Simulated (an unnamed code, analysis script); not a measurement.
# Magnetovolume effects in NiSeF

Wanted: energy and moment of NiSeF against volume, with typed moments, small moments and no spin.

Main program and level: unnamed code; PBE with U = 6 eV on Ni d (ortho-atomic projectors), PAW set soft_1.

### Step 1. The structure

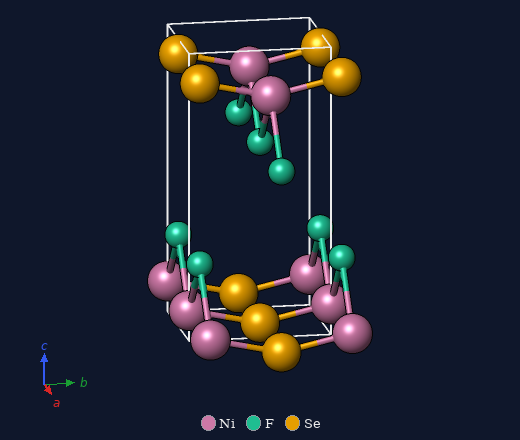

The starting structure, seen slightly off an axis (nickel pink, fluorine teal, selenium orange). 2×1×1 cells are drawn. Some periodic images of atoms are drawn too.

The cell was made by swapping elements in a known structure type, so the compound is hypothetical in this form.

The cell of this run holds 6 atoms, 2 of them with a starting moment; values «a cell» refer to the cell of the run in question.

### Step 2. The collinear state

First a free collinear run, to see which state the typed moments lead to.

input.yaml reads:

```yaml
crystal:
  lattice:
    - [3.149665, 0.0, 0.0]
    - [0.0, 3.817581, 0.0]
    - [0.0, 0.0, 7.851723]
  atoms:
    - { symbol: Ni, position: [0.0, 0.0, 0.10604032], spin: 2.0 }
    - { symbol: Ni, position: [0.5, 0.5, 0.89395968], spin: 2.0 }
    - { symbol: F, position: [0.0, 0.5, 0.68142194] }
    - { symbol: F, position: [0.5, 0.0, 0.31857806] }
    - { symbol: Se, position: [0.5, 0.0, 0.9478179] }
    - { symbol: Se, position: [0.0, 0.5, 0.0521821] }
magnetization:
  spin_polarized: true
kpoints:
  mp_grid: { grid: [5, 5, 3] }
hamiltonian:
  xc: pbe
  hubbard:
    projectors: ortho-atomic
    sites: [{ species: Ni, l: d, u_eff: 6.0 }]
  pseudopotentials: { kind: paw, paw: { folder: soft_1 } }
scf:
  occupations: { method: fermi_dirac, width: 0.05 }
  max_iter: 120
  convergence: { dr2_threshold: 1.0e-08 }
```

Run with:

```
dft run input.yaml --threads 2 --pin off --max-ram 5120MiB --backend cpu --events-out ev --progress --plain --runs-dir out
```

Numbers of over 12 decimals in the logs are rounded to 6 here.

The program printed:

```text
Engine: dft, aarch64-unknown-linux-gnu
Pseudopotentials: kind: paw
Pseudopotential: Ni, paw, valence charge 18, recommended cutoff 420 eV (normal), soft_1/Ni.paw
Pseudopotential: F, paw, valence charge 7, recommended cutoff 420 eV (normal), soft_1/F.paw
Pseudopotential: Se, paw, valence charge 16, recommended cutoff 420 eV (normal), soft_1/Se.paw
Functional definition: PBE
  parameter kappa = 0.804
  parameter beta = 0.066725
  exchange = pbe_x(kappa = kappa, mu = beta*pi^2/3)
  correlation = pbe_c(beta = beta)
Crystal: 6 atoms, lattice volume = 94.410 Å³
Basis set: ecut = 420 eV, 1833 PW (Γ)
Bands: 52, of which v1, the nominal top of the filled ones, is band 41 counted from 1 (40 counted from 0)
Symmetry: 8 space group operations
Space group: Pmmn (ITA 59), of the structure as read, at distance tolerance 4.6e-5 Å
Magnetic group: BNS 59.405 (UNI 503), of the structure as read, at distance tolerance 4.6e-5 Å
k-points: 18 of 75
Non-local potential: Ni, projectors of the file, l = 0: 3, l = 1: 2, l = 2: 3, l = 3: 1
Non-local potential: F, projectors of the file, l = 0: 2, l = 1: 2, l = 2: 1
Non-local potential: Se, projectors of the file, l = 0: 2, l = 1: 2, l = 2: 3, l = 3: 1
PAW form: soft (Blöchl's): semilocal exchange-correlation on the pseudo side does not see the compensation charge
PAW one-centre angular grid: Ni, 590 points (default); XC on 64 Gauss nodes
PAW one-centre angular grid: F, 110 points (default); XC on 64 Gauss nodes
PAW one-centre angular grid: Se, 590 points (default); XC on 64 Gauss nodes
Initial density: superposition of atomic densities (chi_scale 0.1, normalization cell, long waves kept whole (reshape's long-wave potential 3.82 eV rms))
Starting moments: Σ|m| = 4 μB on 2 of 6 sites
Initial wavefunctions: pseudopotential atomic-orbital guess
Functional: x = pbe(κ = 0.804, μ = 0.219515), c = pbe(β = 0.066725)
SCF iter   1: F=—  HF=-24304.937437 eV  |F-HF|=—  |Δ(HF+E_count)|=         —  Δρ=4.59e-1 (↑3.01e-1 ↓4.59e-1)  dr2=8.99e2  dr2_m=1.54e1  M=0.393 μB ∫|m|=0.412 μB  β_m=0.30  ethr=3.10e-3  ⟨swp⟩=12.4  Hψ=10556  notcnv=0  defer=2
preconditioner: auto → none  [metal: Δε(μ)=0.032 eV  Ē_g=18.502 eV  σ=0.050 eV  W_gap=0.16  n_scr=30 (ndim 8)  ℏωp=25.9 eV  f_vac=0.298  D(μ)=3.19/eV (n_scr^D=22)  sad-step TF]
SCF iter   2: F=—  HF=-24226.644893 eV  |F-HF|=—  |Δ(HF+E_count)|=    7.83e1  Δρ=1.06e-1 (↑1.03e-1 ↓1.06e-1)  dr2=2.45e1  dr2_m=3.65e0  M=1.347 μB ∫|m|=1.442 μB  β_m=0.30  ethr=3.10e-3  ⟨swp⟩=5.1  Hψ=5758  notcnv=0  defer=116
SCF iter   3: F=—  HF=-24218.682975 eV  |F-HF|=—  |Δ(HF+E_count)|=    7.96e0  Δρ=8.29e-2 (↑8.29e-2 ↓4.88e-2)  dr2=5.46e0  dr2_m=1.35e0  M=1.435 μB ∫|m|=1.542 μB  β_m=0.30  ethr=3.10e-3  ⟨swp⟩=4.8  Hψ=4440  notcnv=0  defer=138
SCF iter   4: F=—  HF=-24217.491112 eV  |F-HF|=—  |Δ(HF+E_count)|=    1.19e0  Δρ=4.94e-2 (↑3.27e-2 ↓4.94e-2)  dr2=2.10e0  dr2_m=1.22e0  M=1.015 μB ∫|m|=1.183 μB  β_m=0.30  ethr=3.10e-3  ⟨swp⟩=4.5  Hψ=4526  notcnv=0  defer=123
SCF iter   5: F=—  HF=-24217.464078 eV  |F-HF|=—  |Δ(HF+E_count)|=   2.70e-2  Δρ=3.40e-2 (↑3.40e-2 ↓2.24e-2)  dr2=3.32e-1  dr2_m=6.06e-1  M=1.162 μB ∫|m|=1.273 μB  β_m=0.30  ethr=2.56e-3  ⟨swp⟩=2.7  Hψ=2571  notcnv=0  defer=124
SCF iter   6: F=—  HF=-24217.703762 eV  |F-HF|=—  |Δ(HF+E_count)|=   2.40e-1  Δρ=2.62e-2 (↑2.62e-2 ↓1.51e-2)  dr2=1.22e-1  dr2_m=3.40e-1  M=1.217 μB ∫|m|=1.324 μB  β_m=0.30  ethr=4.05e-4  ⟨swp⟩=3.8  Hψ=3339  notcnv=0  defer=122
SCF iter   7: F=—  HF=-24217.814630 eV  |F-HF|=—  |Δ(HF+E_count)|=   1.11e-1  Δρ=2.01e-2 (↑2.01e-2 ↓1.28e-2)  dr2=5.96e-2  dr2_m=2.30e-1  M=1.129 μB ∫|m|=1.237 μB  β_m=0.30  ethr=1.49e-4  ⟨swp⟩=3.5  Hψ=3079  notcnv=0  defer=122
Mixer restart at iter 7: flushing history
spin-set hold released at iteration 7 (site moments contracting): the magnetisation degrees of freedom join the quasi-Newton model from the next iteration; the mixer history was flushed
SCF iter   8: F=—  HF=-24217.863985 eV  |F-HF|=—  |Δ(HF+E_count)|=   4.94e-2  Δρ=1.64e-2 (↑1.20e-2 ↓1.64e-2)  dr2=5.80e-2  dr2_m=1.64e-1  M=1.141 μB ∫|m|=1.241 μB  β_m=0.56  ethr=7.27e-5  ⟨swp⟩=2.8  Hψ=2583  notcnv=0  defer=122
SCF iter   9: F=—  HF=-24217.997159 eV  |F-HF|=—  |Δ(HF+E_count)|=   1.33e-1  Δρ=1.98e-2 (↑1.98e-2 ↓1.22e-2)  dr2=7.77e-1  dr2_m=6.83e-2  M=0.950 μB ∫|m|=1.054 μB  β_m=0.29  ethr=7.07e-5  ⟨swp⟩=3.7  Hψ=3816  notcnv=0  defer=123  recentre
[...]
SCF 1 converged in 22 iterations: F = -24217.933469 eV  dr2 = 1.82e-9
  greatest PAW one-centre occupation: 1.002 electrons in one spin orbital (limit 2), on the Ni atom at site 1 (counted from 0), in its partial waves of l = 1
Symmetry: 1 space group operations
k-points: 38 of 75 (time reversal used)
Starting moments: Σ|m| = 2 μB on 2 of 6 sites
[...]
preconditioner: auto → none  [metal: Δε(μ)=0.021 eV  Ē_g=18.555 eV  σ=0.050 eV  W_gap=0.10  n_scr=30 (ndim 8)  ℏωp=25.9 eV  f_vac=0.298  D(μ)=4.14/eV (n_scr^D=38)  sad-step TF]
[...]
SCF iter  26: F=—  HF=-24217.933470 eV  |F-HF|=—  |Δ(HF+E_count)|=   1.16e-8  Δρ=7.31e-6 (↑6.28e-6 ↓7.31e-6)  dr2=4.52e-8  dr2_m=2.28e-8  M=0.715 μB ∫|m|=0.765 μB  β_m=0.52  ethr=3.18e-10  ⟨swp⟩=2.2  Hψ=4760  notcnv=0  defer=255
SCF iter  27: F=—  HF=-24217.933470 eV  |F-HF|=—  |Δ(HF+E_count)|=   2.68e-8  Δρ=7.61e-6 (↑6.83e-6 ↓7.61e-6)  dr2=1.22e-7  dr2_m=7.84e-9  M=0.715 μB ∫|m|=0.765 μB  β_m=0.44  ethr=5.52e-11  ⟨swp⟩=2.0  Hψ=6836  notcnv=0  defer=255
SCF iter  28: F=—  HF=-24217.933470 eV  |F-HF|=—  |Δ(HF+E_count)|=   4.65e-9  Δρ=7.15e-6 (↑2.42e-6 ↓7.15e-6)  dr2=7.86e-8  dr2_m=8.45e-9  M=0.715 μB ∫|m|=0.765 μB  β_m=0.45  ethr=5.52e-11  ⟨swp⟩=2.0  Hψ=4910  notcnv=0  defer=255
SCF iter  29: F=—  HF=-24217.933470 eV  |F-HF|=—  |Δ(HF+E_count)|=   2.52e-9  Δρ=4.10e-6 (↑4.10e-6 ↓3.68e-6)  dr2=4.26e-8  dr2_m=3.74e-9  M=0.715 μB ∫|m|=0.765 μB  β_m=0.42  ethr=5.52e-11  ⟨swp⟩=2.1  Hψ=4683  notcnv=0  defer=255
iter 30 did not close the SCF: its close was put off for a magnetic moment that had not settled (scf_convergence_deferred on its scf_iter line)
SCF iter  30: F=-24217.933470 eV  HF=-24217.933470 eV  |F-HF|=4.12e-9  |Δ(HF+E_count)|=  8.59e-10  Δρ=2.61e-6 (↑1.10e-6 ↓2.61e-6)  dr2=5.48e-9  dr2_m=2.46e-9  M=0.715 μB ∫|m|=0.765 μB  β_m=0.43  ethr=1.22e-11  ⟨swp⟩=1.9  Hψ=8979  notcnv=0
SCF iter  31: F=—  HF=-24217.933470 eV  |F-HF|=—  |Δ(HF+E_count)|=   1.62e-9  Δρ=2.01e-6 (↑2.01e-6 ↓1.77e-6)  dr2=1.01e-8  dr2_m=8.66e-10  M=0.715 μB ∫|m|=0.765 μB  β_m=0.39  ethr=6.69e-12  ⟨swp⟩=2.0  Hψ=5343  notcnv=0  defer=255
iter 32 did not close the SCF: its close was put off for a magnetic moment that had not settled (scf_convergence_deferred on its scf_iter line)
SCF iter  32: F=-24217.933470 eV  HF=-24217.933470 eV  |F-HF|=8.40e-10  |Δ(HF+E_count)|=  1.82e-10  Δρ=1.34e-6 (↑6.76e-7 ↓1.34e-6)  dr2=1.28e-9  dr2_m=7.70e-10  M=0.715 μB ∫|m|=0.765 μB  β_m=0.41  ethr=6.69e-12  ⟨swp⟩=1.1  Hψ=8894  notcnv=0
SCF iter  33: F=-24217.933470 eV  HF=-24217.933470 eV  |F-HF|=8.80e-10  |Δ(HF+E_count)|=  4.44e-10  Δρ=1.05e-6 (↑5.15e-7 ↓1.05e-6)  dr2=1.10e-9  dr2_m=3.60e-10  M=0.715 μB ∫|m|=0.765 μB  ethr=1.56e-12  ⟨swp⟩=1.0  Hψ=9119  notcnv=0
SCF 2 converged in 33 iterations: F = -24217.933470 eV  dr2 = 1.10e-9
  greatest PAW one-centre occupation: 1.002 electrons in one spin orbital (limit 2), on the Ni atom at site 0 (counted from 0), in its partial waves of l = 1
an SCF from ferromagnetic starting moments (1.00, 1.00, 0.00, 0.00, 0.00, 0.00 Bohr magnetons, atom by atom) closed no lower than the state that the run had reached (-0.00 meV in free energy), which stands; the SCF set out from the atoms and, under a Hubbard term, can stand on another filling of the shells than the run's state, so that by this SCF it is not known whether that order lies lower
SCF converged after 22 iterations
Magnetization: 0.7152 μB (41.3576 up, 40.6424 down)
Absolute magnetization: 0.7649 μB (∫|ρ↑−ρ↓|, with the PAW one-centre terms)
Spin contamination: 0.0122 ħ² per cell (⟨S²⟩ above its minimum at these occupations)
Per-site moments (μB) at R_I (Å): [(0.150579, 0.806467), (0.150579, 0.806467), (0.144426, 0.946501), (0.144426, 0.946501), (0.020614, 0.806467), (0.020614, 0.806467)]
Free energy (F): -24217.933469 eV
Harris-Foulkes:  -24217.933469 eV  (|F-HF|=9.39e-10)
Internal energy: -24217.903245 eV  (E = F + TS)
E sigma→0 (E₀):  -24217.918357 eV
Entropy (-TS):   -0.030224 eV (-5.037 meV/atom)
Fermi energy:    7.035125 eV
--- Per-component energies (eV) ---
  E_band       = -1914.061167
  E_kinetic    = 1338.639205
  E_local      = -26421.721667  (includes V_loc(G=0)·N_el)
  E_nonlocal   = -756.065960
  E_hartree    = 13202.604817
  E_xc         = -562.471187
  E_vxc        = -686.262303  (∫ρ·V_xc dr)
  E_hubbard    = 4.834217  (on-site DFT+U / exact-exchange correction)
  E_vhub       = -44.614646  (the Hubbard potential's part of the band-sum identity)
  E_paw        = -8000.138361  (= ΣΔE_a)
  E_vpaw       = -1749.244347  (= ΣTr[D̂ρ^β])
  E_aug_tail   = 0.002411  (compensation charges beyond the density's cutoff)
  E_ewald      = -3023.586719
  E_smearing   = -0.030224  (= −TS)
  E_closure    = 0.000000  (closes the sum)
  Σ components = -24217.933469   (vs F -24217.933469, Δ=0.00e0)
Occupation matrices written to <dir>
```

Wall time 91 s (2 threads of Arm Neoverse V1, shared host); peak memory 0.56 GiB.

Spin moment in the atom's sphere by atom:

```csv
atom,spin moment in the atom's sphere (μB)
Ni1,0.151
Ni2,0.151
F3,0.144
F4,0.144
Se5,0.021
Se6,0.021
```

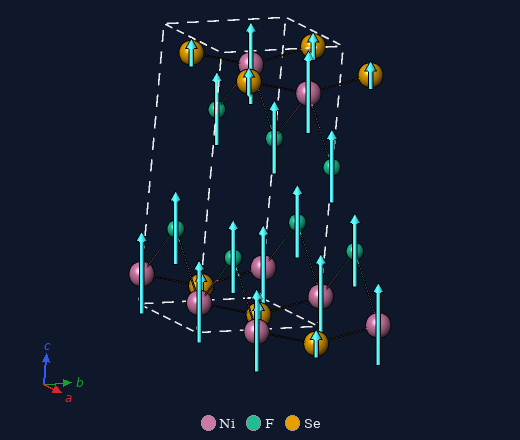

Spin moment in the atom's sphere as arrows, the longest 0.151 μB. Up and down stand for the sign. Arrows give size and sign along the axis of quantisation, drawn up and down the page. Each arrow also spans its atom, so small moments look longer than they are. 2×1×1 cells are drawn. Some periodic images of atoms are drawn too.

Tables count atoms from 1; parts of the log count from 0.

The run ends ferromagnetic, with a net moment of 0.715 μB a cell. Only this order was typed. The moments fell far under the 2 μB typed, which may or may not be the compound's spin state.

### Step 3. Denser mesh

Levels at the Fermi energy are partly filled, so moments and energy differences can hang on the k-mesh, and the state is solved again on a denser one.

input.yaml, as its differences from that of step 2:

```diff
@@ -15,3 +15,3 @@
 kpoints:
-  mp_grid: { grid: [5, 5, 3] }
+  mp_grid: { grid: [12, 10, 5] }
 hamiltonian:
@@ -26 +26,3 @@
   convergence: { dr2_threshold: 1.0e-08 }
+basis:
+  ecutwfc: 420.0
```

The program printed:

```text
[...]
Crystal: 6 atoms, lattice volume = 94.410 Å³
Basis set: ecut = 420 eV, 1833 PW (Γ)
Bands: 52, of which v1, the nominal top of the filled ones, is band 41 counted from 1 (40 counted from 0)
Symmetry: 8 space group operations
[...]
k-points: 126 of 600
[...]
Starting moments: Σ|m| = 4 μB on 2 of 6 sites
[...]
Per-site moments (μB) at R_I (Å): [(0.213237, 0.806467), (0.213237, 0.806467), (0.187847, 0.946501), (0.187847, 0.946501), (0.022583, 0.806467), (0.022583, 0.806467)]
Free energy (F): -24217.969824 eV
[...]
Internal energy: -24217.948033 eV  (E = F + TS)
E sigma→0 (E₀):  -24217.958928 eV
Entropy (-TS):   -0.021791 eV (-3.632 meV/atom)
Fermi energy:    7.029611 eV
[...]
Occupation matrices written to <dir>
[key lines of the parts left out:]
SCF converged after 22 iterations
Magnetization: 0.9410 μB (41.4705 up, 40.5295 down)
```

Wall time 10 min (2 threads); peak memory 2.2 GiB.

Spin moment in the atom's sphere by atom:

```csv
atom,spin moment in the atom's sphere (μB)
Ni1,0.213
Ni2,0.213
F3,0.188
F4,0.188
Se5,0.023
Se6,0.023
```

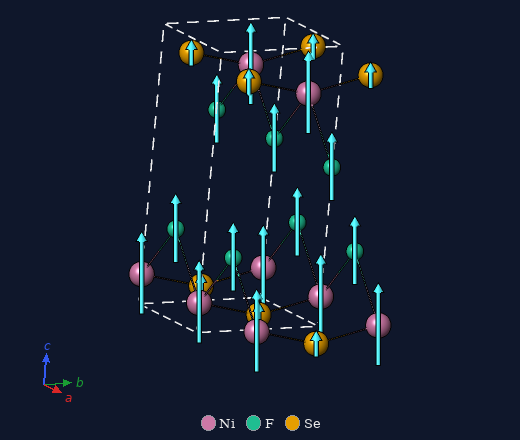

Spin moment in the atom's sphere as arrows, the longest 0.213 μB. Up and down stand for the sign. Arrows give size and sign along the axis of quantisation, drawn up and down the page. Each arrow also spans its atom, so small moments look longer than they are. 2×1×1 cells are drawn. Some periodic images of atoms are drawn too.

The run ends ferromagnetic, with a net moment of 0.941 μB a cell, against 0.715 μB on the first mesh.

The cell's volume is scaled by the factor named; fractional positions stay, and energies count from the lowest run.

### Step 4. Factor 0.8, typed moments

Three starts at each size show whether high-spin, low-spin and non-magnetic states coexist. One mesh, built for the smallest cell, and one cutoff serve all sizes, so that energies can be subtracted.

input.yaml, as its differences from that of step 3:

```diff
@@ -2,5 +2,5 @@
   lattice:
-    - [3.149665, 0.0, 0.0]
-    - [0.0, 3.817581, 0.0]
-    - [0.0, 0.0, 7.851723]
+    - [2.92388998, 0.0, 0.0]
+    - [0.0, 3.54392827, 0.0]
+    - [0.0, 0.0, 7.28889396]
   atoms:
@@ -15,3 +15,3 @@
 kpoints:
-  mp_grid: { grid: [12, 10, 5] }
+  mp_grid: { grid: [7, 6, 3] }
 hamiltonian:
@@ -28 +28,3 @@
   ecutwfc: 420.0
+output:
+  stress: true
```

Run with:

```
dft run input.yaml --threads 1 --pin off --max-ram 2560MiB --backend cpu --events-out ev --progress --plain --runs-dir out
```

The program printed:

```text
Warning: output.stress: scf.convergence.dr2_threshold = 1e-8 eV is looser than the 6e-10 eV advised for a printed stress (1e-10 eV for each atom of the cell: 6). What an SCF threshold leaves in a stress goes as its square root, and in the free energy as the threshold itself, and one threshold admits the most on a small cell: [figures from the program's tests cut] Set scf.convergence.dr2_threshold to 6e-10 eV or tighter. The threshold is an SCF's pass mark: one that does not reach it within its budget of iterations ends unconverged, or closes short of it on a stop that the run arms, and scf.convergence.dr2_threshold's page says what that costs each kind of run
[...]
Crystal: 6 atoms, lattice volume = 75.528 Å³
Basis set: ecut = 420 eV, 1471 PW (Γ)
Bands: 52, of which v1, the nominal top of the filled ones, is band 41 counted from 1 (40 counted from 0)
Symmetry: 8 space group operations
[...]
k-points: 32 of 126
[...]
Starting moments: Σ|m| = 4 μB on 2 of 6 sites
[...]
SCF iter   1: F=—  HF=-24287.171332 eV  |F-HF|=—  |Δ(HF+E_count)|=         —  Δρ=5.02e-1 (↑3.20e-1 ↓5.02e-1)  dr2=8.33e2  dr2_m=1.52e1  M=0.492 μB ∫|m|=0.499 μB  β_m=0.30  ethr=3.10e-3  ⟨swp⟩=13.1  Hψ=20660  notcnv=0  defer=13
[...]
SCF iter  24: F=-24205.853283 eV  HF=-24205.853283 eV  |F-HF|=2.76e-10  |Δ(HF+E_count)|=   5.67e-9  Δρ=4.81e-7 (↑4.81e-7 ↓3.37e-7)  dr2=3.37e-10  dr2_m=5.95e-11  M=-0.001 μB ∫|m|=0.001 μB  ethr=2.02e-12  ⟨swp⟩=3.6  Hψ=17638  notcnv=0
SCF 1 converged in 24 iterations: F = -24205.853283 eV  dr2 = 3.37e-10
[...]
Symmetry: 1 space group operations
k-points: 64 of 126 (time reversal used)
Starting moments: Σ|m| = 2 μB on 2 of 6 sites
SCF iter   1: F=—  HF=-24290.400712 eV  |F-HF|=—  |Δ(HF+E_count)|=         —  Δρ=4.46e-1 (↑3.52e-1 ↓4.46e-1)  dr2=8.33e2  dr2_m=3.87e0  M=0.213 μB ∫|m|=0.218 μB  β_m=0.30  ethr=3.10e-3  ⟨swp⟩=12.6  Hψ=41266  notcnv=0  defer=30
[...]
SCF iter  19: F=—  HF=-24205.853262 eV  |F-HF|=—  |Δ(HF+E_count)|=   2.14e-5  Δρ=1.01e-4 (↑9.30e-5 ↓1.01e-4)  dr2=5.14e-6  dr2_m=5.06e-6  M=0.071 μB ∫|m|=0.074 μB  β_m=0.54  ethr=4.41e-8  ⟨swp⟩=3.0  Hψ=11641  notcnv=0  defer=413
[...]
SCF converged after 24 iterations
Magnetization: -0.0005 μB (40.9997 up, 41.0003 down)
Absolute magnetization: 0.0005 μB (∫|ρ↑−ρ↓|, with the PAW one-centre terms)
[...]
Per-site moments (μB) at R_I (Å): [(-0.000102769, 0.748658), (-0.000102769, 0.748658), (-8.783918325795705e-5, 0.878654), (-8.78391832579475e-5, 0.878654), (-1.7865047728589685e-5, 0.748658), (-1.7865047728484213e-5, 0.748658)]
Free energy (F): -24205.853283 eV
[...]
Internal energy: -24205.821026 eV  (E = F + TS)
E sigma→0 (E₀):  -24205.837154 eV
Entropy (-TS):   -0.032257 eV (-5.376 meV/atom)
Fermi energy:    10.836278 eV
[...]
--- Stress (GPa, compression-positive) ---
      143.160729       0.000000       0.000000
        0.000000     244.503992       0.000000
        0.000000       0.000000      82.581316
  P = ⅓ Tr σ = 156.7487 GPa (1567.487 kbar)
Occupation matrices written to <dir>
```

It took 3 min on 1 thread; peak memory 0.63 GiB.

It ends non-magnetic, with 0 μB on the largest site.

### Step 5. Factor 0.8, starting moments cut to 30 %

A self-consistent run from these starting moments shows which magnetic state they lead to.

input.yaml, as its differences from that of step 4:

```diff
@@ -6,4 +6,4 @@
   atoms:
-    - { symbol: Ni, position: [0.0, 0.0, 0.10604032], spin: 2.0 }
-    - { symbol: Ni, position: [0.5, 0.5, 0.89395968], spin: 2.0 }
+    - { symbol: Ni, position: [0.0, 0.0, 0.10604032], spin: 0.6 }
+    - { symbol: Ni, position: [0.5, 0.5, 0.89395968], spin: 0.6 }
     - { symbol: F, position: [0.0, 0.5, 0.68142194] }
```

The program printed:

```text
[...]
Crystal: 6 atoms, lattice volume = 75.528 Å³
Basis set: ecut = 420 eV, 1471 PW (Γ)
Bands: 50, of which v1, the nominal top of the filled ones, is band 41 counted from 1 (40 counted from 0)
Symmetry: 8 space group operations
[...]
k-points: 32 of 126
[...]
Internal energy: -24205.821025 eV  (E = F + TS)
E sigma→0 (E₀):  -24205.837154 eV
Entropy (-TS):   -0.032257 eV (-5.376 meV/atom)
Fermi energy:    10.836271 eV
[...]
--- Stress (GPa, compression-positive) ---
      143.160714       0.000000       0.000000
        0.000000     244.504092       0.000000
        0.000000       0.000000      82.581278
  P = ⅓ Tr σ = 156.7487 GPa (1567.487 kbar)
Occupation matrices written to <dir>
[key lines of the parts left out:]
SCF converged after 25 iterations
Magnetization: 0.0006 μB (41.0003 up, 40.9997 down)
Free energy (F): -24205.853283 eV
```

Run time: 2.9 min. Hardware: 1 thread; peak memory 0.63 GiB.

It ends non-magnetic, with 0 μB on the largest site.

### Step 6. Factor 0.9, typed moments

A self-consistent run from these starting moments shows which magnetic state they lead to.

input.yaml, the sections that differ from step 5:

```yaml
crystal:
  lattice:
    - [3.04096812, 0.0, 0.0]
    - [0.0, 3.68583393, 0.0]
    - [0.0, 0.0, 7.58075521]
  atoms:
    - { symbol: Ni, position: [0.0, 0.0, 0.10604032], spin: 2.0 }
    - { symbol: Ni, position: [0.5, 0.5, 0.89395968], spin: 2.0 }
    - { symbol: F, position: [0.0, 0.5, 0.68142194] }
    - { symbol: F, position: [0.5, 0.0, 0.31857806] }
    - { symbol: Se, position: [0.5, 0.0, 0.9478179] }
    - { symbol: Se, position: [0.0, 0.5, 0.0521821] }
# magnetization, kpoints, hamiltonian, scf, basis, output: as in step 5
```

The program printed:

```text
[...]
Crystal: 6 atoms, lattice volume = 84.969 Å³
Basis set: ecut = 420 eV, 1635 PW (Γ)
Bands: 52, of which v1, the nominal top of the filled ones, is band 41 counted from 1 (40 counted from 0)
Symmetry: 8 space group operations
[...]
k-points: 32 of 126
[...]
Internal energy: -24213.209559 eV  (E = F + TS)
E sigma→0 (E₀):  -24213.223546 eV
Entropy (-TS):   -0.027974 eV (-4.662 meV/atom)
Fermi energy:    8.723198 eV
[...]
--- Stress (GPa, compression-positive) ---
       88.496792       0.000000       0.000000
        0.000000     160.198852       0.000000
        0.000000       0.000000      47.032492
  P = ⅓ Tr σ = 98.5760 GPa (985.760 kbar)
Occupation matrices written to <dir>
[key lines of the parts left out:]
SCF converged after 22 iterations
Magnetization: 0.5060 μB (41.2530 up, 40.7470 down)
Free energy (F): -24213.237533 eV
```

Run time: 5 min. Hardware: 1 thread; peak memory 0.7 GiB.

It ends weakly spin-polarised, with 0.101 μB on the largest site.

(Part 1 of 2 ends here.)

[Logs and program files are shortened in this print: banners, set-up blocks, solver, clock and traceback lines can be left out without a mark of their own.]

[Logs are printed without paths, hosts, clocks, repeated set-up lines and the standing remarks that a program may print on its own settings, such as how far it seeks lower states.]

[Hosts, paths, dates, database ids (printed as entryN), source tags and the programs' standing remarks are cut or masked in the printed files.]

[Where the input sets lower_state_search to off, the program did not look for lower states, so one may exist.]
